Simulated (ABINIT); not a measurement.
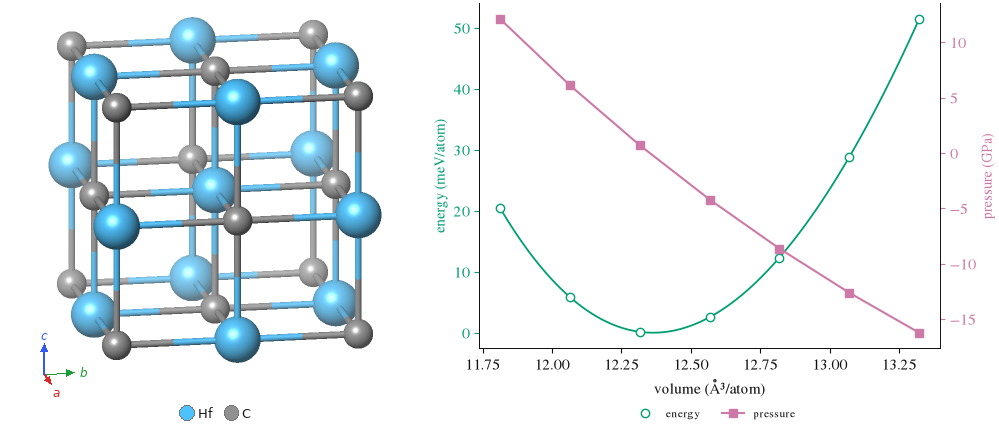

The figure shows the energy and pressure against volume for HfC, space group Fm-3m (No. 225). The conventional cell is drawn beside the plot.

The given structure:
```yaml
crystal:
  lattice:
    - [0.00000, 2.32500, 2.32500]
    - [2.32500, 0.00000, 2.32500]
    - [2.32500, 2.32500, 0.00000]
  atoms:
    - { symbol: Hf, position: [0.50000, 0.50000, 0.50000] }
    - { symbol: C, position: [0.00000, 0.00000, 0.00000] }
```

Calculation (ABINIT 10.8.3): plane-wave DFT, no spin polarisation; energies at scaled volumes of the given cell, shape and fractions fixed, counted from the fit's minimum, third-order Birch-Murnaghan fit. Level: PBE with D3.

- k mesh: 10×10×10
- occupations: Fermi–Dirac
- smearing width: 0.05 eV
- potentials: JTH PAW PBE v2.0
- wave cutoff: 544.2 eV
- program settings: ecut fine grid 1088.46 eV

Question: What equilibrium volume and bulk modulus follow from the curve?

Answer: A third-order Birch–Murnaghan fit gives V0 = 12.36 Å³/atom, B0 = 249 GPa and B′ = 3.6.

Question: How does the pressure vary with volume?

Answer: It falls from 12.09 GPa at volume 11.81 Å³/atom to −16.24 GPa at 13.32 Å³/atom, and changes sign near 12.35 Å³/atom.

Caveats: pressures at fixed basis lie under the slope of the energies.

Time and hardware: the PBE+D3 equation of state behind this (2 atoms in its input) needed 83 s of wall time on one thread of Arm Neoverse V1. Launch command: `abinit run.abi > log 2>&1`. The host was shared with other jobs.
